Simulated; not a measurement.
## GaIr (Pm-3m): vibrational entropy S against temperature, fitted and tested on a withheld row

System: GaIr (Pm-3m), 1 Ga and 1 Ir in the cell. Cell as run: a = 3.020, b = 3.020, c = 3.020 Å, angles 90.0, 90.0, 90.0°, 2 atoms. From the study “Lattice dynamics of GaIr (Pm-3m)”.

Method: DFT PBEsol, scalar-relativistic, plane waves, norm-conserving pseudopotentials. Settings shared by all rows: cutoff 1088.46 eV, 12×12×12 k-mesh, 4×4×4 q-mesh, Methfessel-Paxton occupations, smearing width 0.15 eV. Spin-orbit coupling is left out, which can matter for the heavy elements here. These are harmonic frequencies at zero temperature: anharmonic shifts, linewidths and thermal expansion are left out.

Harmonic thermodynamic functions per atom, from the density of states. Interpolated from a 4×4×4 q mesh.

The table, with one value held back:

```
temperature (K)  vibrational entropy S (J/mol-atom/K)
              0                                  0.00
             50                                  3.44
            100                                 12.06
            200                                 25.97
            300                                 35.36
            400                                 42.27
            500                                 47.71
            600                                     ?
            700                                 56.00
            800                                 59.30
            900                                 62.22
           1000                                 64.83
```

**Question.** Choose a law, fit it, and give the withheld vibrational entropy S (temperature = 600 K).

**Law.** At high temperature the harmonic entropy is S = 3R [ln(T/θ₀) + 1] + b/T², with kθ₀ the geometric mean of ħω, so S − 3R ln T is a straight line in 1/T² (3R = 24.943 J/(mol K), T in K). Only rows from 300 K up are used. In symbols, S − 3R ln T = c0 + c1 (10⁴/T²), with vibrational entropy S in J/mol-atom/K.

**Fit.** Least squares on 7 rows: the means are 0.0388556 for 10⁴/T² and -107.309 for S − 3R ln T; the sums about the means are Sxx = 0.00819644 and Sxy = 0.0451837. So c1 = Sxy/Sxx = 5.5126 and c0 = -107.309 − c1 × 0.0388556 = -107.523.

```
temperature (K)    10⁴/T²  S − 3R ln T  computed     fit  computed − fit
            300   0.11111    -106.9117     35.36  35.361          -0.001
            400    0.0625    -107.1775     42.27  42.269           0.001
            500      0.04    -107.3035     47.71  47.711          -0.001
            700  0.020408    -107.4062     56.00  55.996           0.004
            800  0.015625    -107.4369     59.30  59.300           0.000
            900  0.012346    -107.4549     62.22  62.220           0.000
           1000      0.01    -107.4729     64.83  64.835          -0.005
```

The intercept is 3R (1 − ln θ₀), so θ₀ = exp(1 − c0/3R) = 202 K, or 141 cm⁻¹.

**Prediction.** At temperature = 600 K, 10⁴/T² = 0.027778, the fit gives S − 3R ln T = -107.3699, so the law predicts 52.191 J/mol-atom/K. The computed value is 52.19 J/mol-atom/K, within one unit of its last digit of the prediction. The row lies between fitted rows, so this is an interpolation.

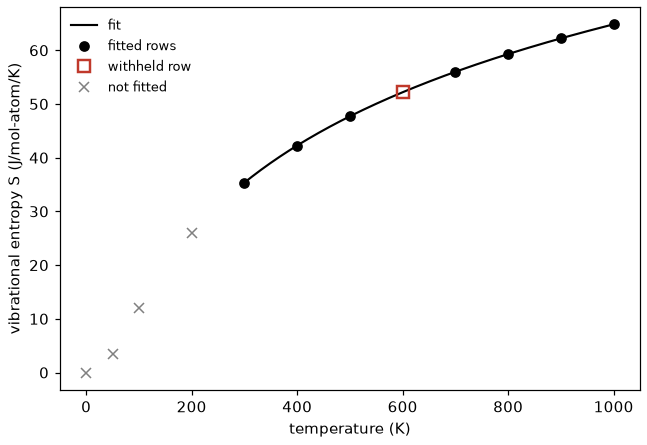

The rows, the fitted law and the withheld row.

Measured cost: 14 min on 4 threads of AMD EPYC 7R43 (Zen 3), shared host (DFPT phonons, PBEsol, GaIr, 2 atoms, k-mesh 12×12×12, cutoff 1088.5 eV, q-mesh 4×4×4).

[Logs are printed without paths, hosts, clocks, repeated set-up lines and the standing remarks that a program may print on its own settings, such as how far it seeks lower states.]

[Hosts, paths, dates, database ids (printed as entryN), source tags and the programs' standing remarks are cut or masked in the printed files.]
